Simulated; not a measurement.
# Run report: Ta₁₂N₁₃F₃, single-point calculation (part 2 of 2)

Ta₁₂N₁₃F₃ (slab, 28 atoms in the cell); DFT PBE+D3(BJ), scalar-relativistic, plane waves, PAW, no spin polarisation; cutoff 420 eV, 3×3×1 k-mesh, Gaussian smearing of 0.1 eV. The structure derives from an entry of the Crystallography Open Database. It belongs to a series of runs on one base structure; here: the whole at its places in the relaxed adsorbed structure.

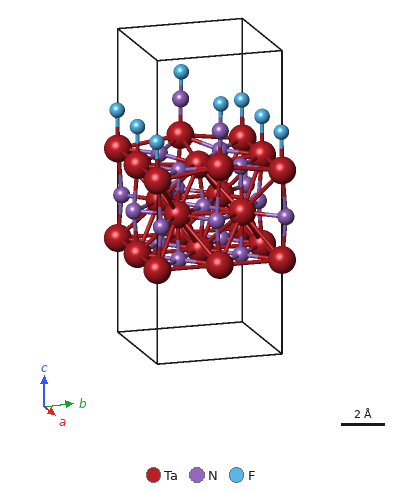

Figure 1. The structure as given in the input (ball-and-stick view of the cell of the calculation, with the vacuum cut short, seen slightly off an axis).

Output, continued:
```
  k-point 0: bands = ["-66.9755", "-66.8673", "-66.8394", "-66.7873", "-66.6141", "-66.5440", "-66.5153", "-66.1381", "-66.0015", "-65.9471", "-65.9194", "-65.8749", "-33.7301", "-33.6674", "-33.6516", "-33.6399", "-33.6334", "-33.5780", "-33.5439", "-33.5139", "-33.5022", "-33.4418", "-33.3844", "-33.3143", "-33.2948", "-33.2017", "-33.1920", "-33.1415", "-33.0705", "-33.0663", "-33.0126", "-33.0092", "-32.9894", "-32.9574", "-32.8918", "-32.7888", "-32.7665", "-32.7450", "-32.6322", "-32.6254", "-32.6125", "-32.5927", "-32.4996", "-32.4668", "-32.4222", "-32.3741", "-32.2507", "-32.2090", "-24.5160", "-21.0823", "-20.9991", "-15.2064", "-14.2376", "-14.0412", "-13.7408", "-13.6907", "-13.5113", "-13.0516", "-12.8847", "-12.6691", "-12.6432", "-12.0386", "-12.0332", "-11.3357", "-6.4449", "-6.4340", "-6.4245", "-6.3348", "-5.8901", "-5.5151", "-5.3784", "-4.5354", "-4.4015", "-4.3562", "-4.3219", "-4.2225", "-4.1407", "-4.0458", "-4.0300", "-3.9565", "-3.9288", "-3.7429", "-3.6618", "-3.5573", "-3.4825", "-3.4051", "-3.3008", "-3.2110", "-3.1646", "-3.1574", "-3.0800", "-2.9480", "-2.8666", "-2.7037", "-2.6032", "-2.2247", "-2.1974", "-2.0586", "-2.0129", "-1.8821", "-1.6157", "-1.5574", "-1.4915", "-1.3772", "-1.2699", "-1.0508", "-1.0269", "-0.7186", "-0.5633", "-0.3920", "-0.3873", "-0.0548", "0.0053", "0.6755", "0.7427", "0.9290", "2.2243", "2.3097", "2.4160", "2.5673", "2.8479", "2.8941", "3.1322", "3.6293", "3.7187", "3.8642", "3.8766", "4.0121", "4.1916", "4.1987", "4.2860", "4.5890", "4.6293", "4.6298", "4.7578", "4.7923", "4.8347", "4.8508", "4.9213", "4.9915", "5.0398", "5.0525", "5.2531", "5.3454", "5.3521", "5.4063", "5.4411", "5.6632", "5.7126"]
  k-point 1: bands = ["-66.9754", "-66.8672", "-66.8393", "-66.7870", "-66.6142", "-66.5443", "-66.5155", "-66.1382", "-66.0009", "-65.9462", "-65.9201", "-65.8758", "-33.7138", "-33.6760", "-33.6350", "-33.6277", "-33.5800", "-33.5509", "-33.5268", "-33.5170", "-33.4372", "-33.3879", "-33.3388", "-33.3045", "-33.2878", "-33.2172", "-33.1928", "-33.1573", "-33.1439", "-33.0918", "-33.0533", "-33.0494", "-33.0236", "-33.0086", "-32.8864", "-32.7749", "-32.7211", "-32.6713", "-32.6630", "-32.6257", "-32.6047", "-32.5858", "-32.5543", "-32.4930", "-32.4553", "-32.4371", "-32.2416", "-32.2152", "-24.5160", "-21.0820", "-20.9990", "-14.8235", "-14.0566", "-13.8750", "-13.7631", "-13.4939", "-13.4014", "-13.2467", "-12.9778", "-12.9590", "-12.8218", "-12.5262", "-12.3109", "-11.3336", "-6.0486", "-5.9146", "-5.8503", "-5.6891", "-5.4626", "-4.9151", "-4.8364", "-4.6784", "-4.5737", "-4.4433", "-4.3398", "-4.3207", "-4.2578", "-4.0436", "-3.8462", "-3.7702", "-3.7336", "-3.6607", "-3.6147", "-3.5910", "-3.4306", "-3.3546", "-3.2767", "-3.1590", "-3.1259", "-3.0150", "-2.9953", "-2.8969", "-2.8225", "-2.7940", "-2.7147", "-2.6745", "-2.5928", "-2.5003", "-2.4218", "-2.3530", "-2.2568", "-2.1064", "-2.0916", "-1.9711", "-1.8780", "-1.6567", "-1.5011", "-1.1629", "-0.8379", "-0.0104", "0.1837", "0.6794", "0.7054", "0.8148", "1.0135", "1.4538", "1.7897", "2.0674", "2.3090", "2.3533", "2.4919", "2.7086", "2.7422", "3.0117", "3.0338", "3.2337", "3.4787", "3.5044", "3.8179", "4.0384", "4.1911", "4.2581", "4.4361", "4.5799", "4.6780", "5.0494", "5.1337", "5.2593", "5.2777", "5.3637", "5.3778", "5.4957", "5.5728", "5.5898", "5.7235", "5.7733", "5.8007", "5.8720", "5.9737"]
  k-point 2: bands = ["-66.9754", "-66.8647", "-66.8420", "-66.7869", "-66.6145", "-66.5441", "-66.5152", "-66.1383", "-66.0001", "-65.9491", "-65.9168", "-65.8769", "-33.7126", "-33.6653", "-33.6450", "-33.6204", "-33.5616", "-33.5428", "-33.4859", "-33.4779", "-33.4442", "-33.4380", "-33.4005", "-33.3164", "-33.2772", "-33.2686", "-33.2129", "-33.1739", "-33.1441", "-33.1029", "-33.0641", "-32.9987", "-32.9820", "-32.9641", "-32.8667", "-32.7810", "-32.7488", "-32.7206", "-32.6731", "-32.6326", "-32.6086", "-32.5791", "-32.4920", "-32.4655", "-32.4154", "-32.3840", "-32.3064", "-32.2815", "-24.5160", "-21.0616", "-21.0199", "-14.8309", "-13.9879", "-13.9424", "-13.7517", "-13.4940", "-13.3697", "-13.2322", "-13.0123", "-12.9344", "-12.8219", "-12.5295", "-12.3069", "-11.3315", "-6.1898", "-6.0379", "-5.7881", "-5.5299", "-5.3239", "-4.9342", "-4.8633", "-4.6946", "-4.6040", "-4.4209", "-4.3691", "-4.3430", "-4.1770", "-4.0852", "-3.8908", "-3.7962", "-3.7640", "-3.6759", "-3.4980", "-3.4556", "-3.3943", "-3.3525", "-3.2478", "-3.2143", "-3.1270", "-3.0488", "-2.9659", "-2.9290", "-2.8609", "-2.8433", "-2.7725", "-2.7456", "-2.6364", "-2.5271", "-2.4388", "-2.3667", "-2.2740", "-2.1839", "-2.1118", "-1.8372", "-1.6877", "-1.6004", "-1.2997", "-1.2513", "-0.9024", "-0.2368", "0.2156", "0.6084", "0.6789", "0.8281", "0.9248", "1.6084", "1.6520", "1.8513", "1.9585", "2.3110", "2.3474", "2.7699", "2.8790", "2.9900", "3.0580", "3.2435", "3.3152", "3.5626", "3.7487", "4.0525", "4.2536", "4.2876", "4.4978", "4.5551", "4.5995", "4.9811", "5.1644", "5.3621", "5.3897", "5.4240", "5.4967", "5.5492", "5.6140", "5.7129", "5.7868", "5.8807", "5.9181", "5.9837", "6.0173"]
  k-point 4: bands = ["-66.9752", "-66.8647", "-66.8418", "-66.7866", "-66.6147", "-66.5444", "-66.5154", "-66.1383", "-65.9995", "-65.9477", "-65.9181", "-65.8775", "-33.7041", "-33.6678", "-33.6409", "-33.5540", "-33.5360", "-33.5177", "-33.4776", "-33.4381", "-33.4127", "-33.3754", "-33.3606", "-33.3083", "-33.2789", "-33.2631", "-33.2169", "-33.1737", "-33.1591", "-33.1406", "-33.1142", "-33.0806", "-33.0602", "-32.9963", "-32.8624", "-32.7383", "-32.7170", "-32.6792", "-32.6710", "-32.6626", "-32.6003", "-32.5732", "-32.5383", "-32.4991", "-32.4553", "-32.4339", "-32.2990", "-32.2842", "-24.5160", "-21.0614", "-21.0198", "-14.5648", "-14.0675", "-13.8833", "-13.6283", "-13.4475", "-13.3435", "-13.1723", "-13.1166", "-13.0194", "-12.7304", "-12.6250", "-12.5198", "-11.3317", "-5.9922", "-5.6966", "-5.5283", "-5.4344", "-5.3019", "-5.2387", "-4.9639", "-4.6447", "-4.5783", "-4.4532", "-4.3912", "-4.3278", "-4.2853", "-4.0448", "-3.9862", "-3.8742", "-3.7879", "-3.6922", "-3.6099", "-3.4840", "-3.4188", "-3.3587", "-3.2926", "-3.1810", "-3.1719", "-3.0704", "-3.0114", "-2.9480", "-2.9139", "-2.8638", "-2.8194", "-2.7765", "-2.6511", "-2.6035", "-2.5557", "-2.4897", "-2.3940", "-2.3244", "-2.2023", "-1.9140", "-1.5896", "-1.5247", "-1.3860", "-1.2300", "-1.1299", "0.1915", "0.5558", "0.7206", "0.8727", "0.9566", "1.3962", "1.4805", "1.7811", "2.1357", "2.2908", "2.7168", "2.7410", "2.8332", "3.0792", "3.2632", "3.4579", "3.4973", "3.6467", "3.7308", "3.7649", "3.9317", "4.0302", "4.1938", "4.2771", "4.3289", "4.4026", "4.5072", "4.6448", "4.7209", "4.8207", "5.0652", "5.2328", "5.2686", "5.2959", "5.4581", "5.4935", "5.5620", "5.7436", "5.7976", "5.8636"]
```

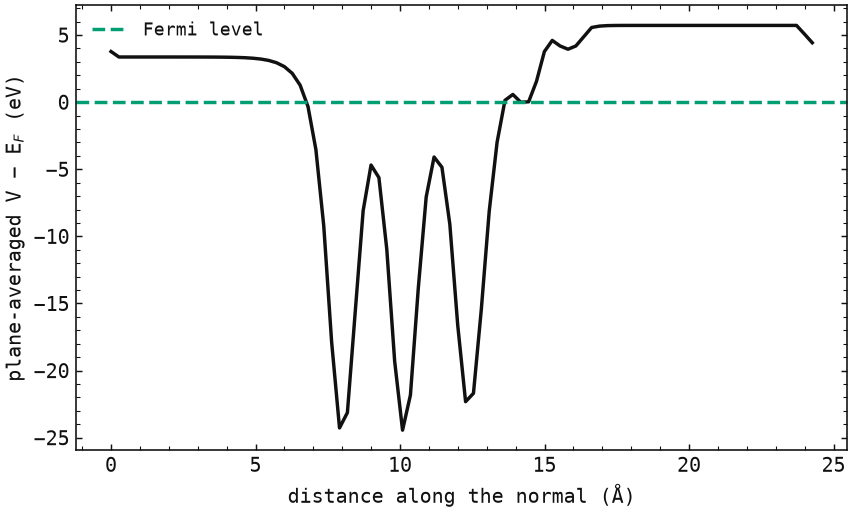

Figure 2. Plane average of the electrostatic potential energy of an electron across the cell, from the Fermi level. The vacuum level lies 5.72 eV above the Fermi level on the upper side and 3.37 eV on the lower.

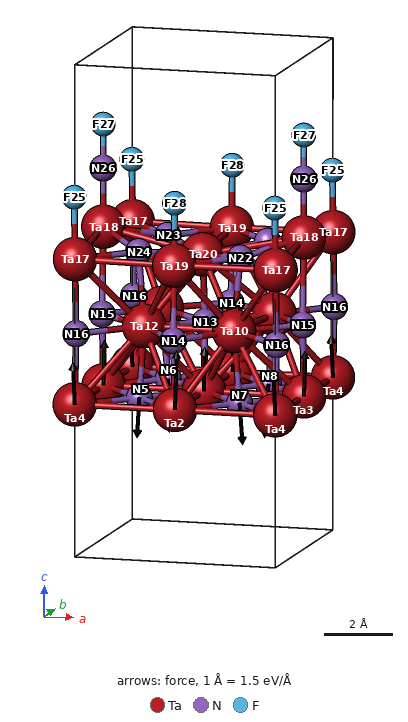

Figure 3. Forces on the atoms as black arrows (ball-and-stick view of the cell of the calculation, with the vacuum cut short, seen slightly off an axis; atoms are numbered from 1 in the order of the input); the smallest are left out. The largest act on Ta2 (2.70 eV/Å); N8 (2.48 eV/Å); N6 (2.45 eV/Å); Ta1, Ta3 (2.05 eV/Å), among others. The geometry is not a stationary point of this energy.

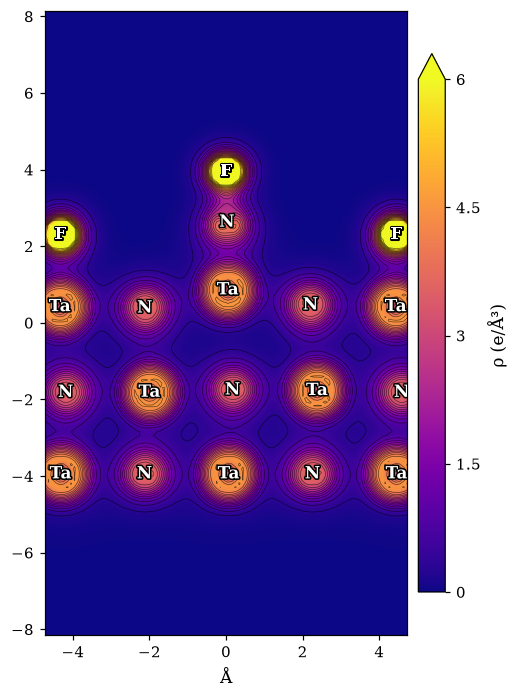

Figure 4. Valence pseudo-density on the (110) plane of the calculation cell, a cut from vacuum to vacuum. The section cuts through Ta, N and F sites. N–F (1.32 Å): ρ at the midpoint is about 2.6 e/Å³. Ta–N (1.77 Å): ρ is about 1.4 e/Å³ halfway. Ta–F (1.89 Å): ρ at the midpoint is about 1.1 e/Å³. Ta–Ta (2.97 Å): ρ is about 0.28 e/Å³ halfway. The density dies away to nearly zero in the vacuum. The plotted fields are those of the smooth pseudo-waves, so they aren't physical inside the PAW spheres.

Results in brief:

- outcome: converged
- electrons treated: 242
- free energy: −126627.6471 eV
- work function, top face: 5.72 eV
- work function, bottom face: 3.37 eV
- Fermi energy: 2.747 eV
- gap on the k-point mesh: none (metallic)
- work function (upper face): 5.72 eV
- largest force (length of the vector): 2.702 eV/Å
- hardware: 4 threads of Arm Neoverse V1, 24 GiB of memory available, shared host
- wall time: 38 s (CPU time 2.4 min)
- peak memory: 2.6 GiB

Spin–orbit coupling is left out, which matters for Ta.
